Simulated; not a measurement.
# The band structure of SrHfO₃

SrHfO₃ (space group Pm3̄m, No. 221); a = 4.106 Å. The bands below were computed with r²SCAN (a plane-wave cutoff of 600 eV and 6 × 6 × 6 k-points). Dots are the computed points. Zero is the top of the valence band.

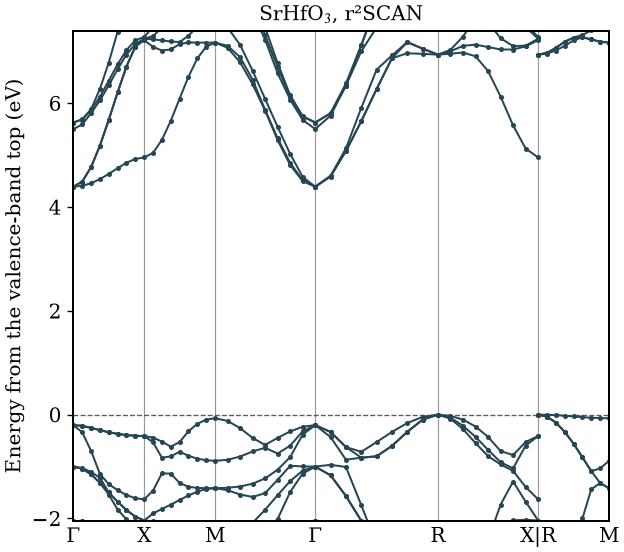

Along this path the valence-band top lies at R and the conduction-band bottom at Γ. The gap between them is 4.39 eV and indirect; the smallest vertical gap is 4.59 eV, at Γ. No spin–orbit coupling is included, which for Hf changes the bands noticeably.

The run (SCF, dense-mesh levels and bands, from a saved state, r2SCAN, SrHfO3, 5 atoms, k-mesh 6×6×6, cutoff 600 eV, dense mesh 10×10×10) took 8.8 s on 4 threads of Arm Neoverse V1, shared host. The earlier runs whose files it reads are not counted.
